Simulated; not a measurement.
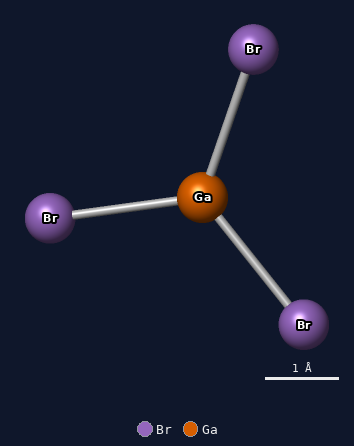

**Figure 1.** The input geometry (ball-and-stick view, seen at a tilt). Sticks mark near contacts. Bond lengths as drawn: Br–Ga 2.26 Å.

## Single-point calculation of GaBr$_{3}$ (charge +3)

GaBr$_{3}$, charge +3, multiplicity 2, computed with UKS CAM-B3LYP-d3bj/def2-mTZVPP.

Some settings of this run were made unusual or wrong on purpose. The geometry comes from this level: PBE0-D4/def2-TZVP.

### Input
```yaml
crystal:
  periodic: [false, false, false]
  atoms:
    - {symbol: Br, position_ang: [-0.066652, 0.548650, 2.183026]}
    - {symbol: Ga, position_ang: [0.013953, -0.015076, -0.005056]}
    - {symbol: Br, position_ang: [0.887098, -2.005237, -0.628407]}
    - {symbol: Br, position_ang: [-0.778798, 1.411364, -1.569863]}
basis:
  gaussian: {orbitals: def2-mTZVPP, final_grid: {core_spheres: 8, valence_spheres: 7, degree: 23}}
total_charge: 3
magnetization: {spin_polarized: true, initial_magnetization: 1}
hamiltonian: {xc: {name: CAM-B3LYP}, dispersion: d3bj}
output: {forces: true}
```

Run as:
```bash
dft run in.yaml --threads 4 --pin off --events-out ev --progress --plain --max-ram 10444MiB
```

### The program's output
```
Functional definition: CAM-B3LYP
  name "CAM-B3LYP"
  cite "Yanai, Tew & Handy, Chem. Phys. Lett. 393, 51 (2004) doi:10.1016/j.cplett.2004.06.011"
  cite "Iikura, Tsuneda, Yanai & Hirao, J. Chem. Phys. 115, 3540 (2001) doi:10.1063/1.1383587"
  cite "Becke, Phys. Rev. A 38, 3098 (1988) doi:10.1103/PhysRevA.38.3098"
  cite "Lee, Yang & Parr, Phys. Rev. B 37, 785 (1988) doi:10.1103/PhysRevB.37.785"
  cite "Vosko, Wilk & Nusair, Can. J. Phys. 58, 1200 (1980) doi:10.1139/p80-159"
  parameter alpha = 0.19
  parameter beta = 0.46
  parameter omega = 0.33/bohr
  parameter ac = 0.81
  # Exact exchange under (alpha + beta erf(omega r))/r, Becke's under what is left of 1/r.
  exchange = (1 - alpha - beta)*b88_x + beta*b88_x_sr(omega) + alpha*exact_x + beta*exact_x_lr(omega)
  correlation = (1 - ac)*vwn5_c + ac*lyp_c
1286 factors; integrals over basis functions are off by at most 6.0e-4 eV
332 factors; integrals over basis functions are off by at most 4.3e-6 eV
mean field evaluation 1: about -262483.3124 eV, gradient 2.0e1 eV
mean field evaluation 2: about -262477.3963 eV, gradient 3.6e1 eV
mean field evaluation 4: about -262484.6758 eV, gradient 9.2e0 eV
mean field evaluation 8: about -262485.4660 eV, gradient 1.7e0 eV
mean field evaluation 16: about -262487.7045 eV, gradient 4.5e-2 eV
mean field evaluation 32: about -262482.7472 eV, gradient 3.0e1 eV
mean field evaluation 64: about -262484.7810 eV, gradient 3.0e1 eV
mean field evaluation 96: about -262487.7366 eV, gradient 6.5e-1 eV
mean field evaluation 128: about -262487.7446 eV, gradient 5.6e-2 eV
mean field -262487.74477066 eV, -9646.2466997381 hartree, gradient 7.2e-6 eV, S^2 1.750635; 10 other end points of the search recorded, 0 dependent functions left out
the calculation of the forces begins
reference -262487.74489909 eV, -9646.2467044579 hartree; 67, 66 occupied and 77, 78 virtual orbitals, 1286 factors
Total energy: -262487.91414005 eV, -9646.2529239483 hartree
Atom 0 at    -0.066652     0.548650     2.183026 Å, force    -0.074910     0.497741     1.886238 eV/Å
Atom 1 at     0.013953    -0.015076    -0.005056 Å, force     0.003708    -0.007017     0.005081 eV/Å
Atom 2 at     0.887098    -2.005237    -0.628407 Å, force     0.752429    -1.716982    -0.548807 eV/Å
Atom 3 at    -0.778798     1.411364    -1.569863 Å, force    -0.681226     1.226258    -1.342513 eV/Å
Dipole moment:    -0.000687     0.001265    -0.001409 e Å
```

### What the run reported

```json
{"quantity": "outcome", "value": "converged"}
{"quantity": "total energy", "value": "−262487.9141 eV"}
{"quantity": "mean-field energy", "value": "−262487.7449 eV"}
{"quantity": "dispersion energy", "value": "−0.1692 eV"}
{"quantity": "⟨S²⟩", "value": "1.751"}
{"quantity": "SCF solution under orbital rotations", "value": "stable"}
{"quantity": "largest force (length of the vector)", "value": "1.953 eV/Å"}
{"quantity": "hardware", "value": "4 threads of Arm Neoverse V2, 23 GiB of memory available, shared host"}
{"quantity": "wall time", "value": "53 s (CPU time 3.4 min)"}
{"quantity": "peak memory", "value": "1.1 GiB"}
```

### What went wrong

A setting was made wrong on purpose: charge. The program still converged, but the numbers can't be taken as results for the intended system. ⟨S²⟩ is 1.75 against 0.75 for a pure state: the solution is spin-contaminated.
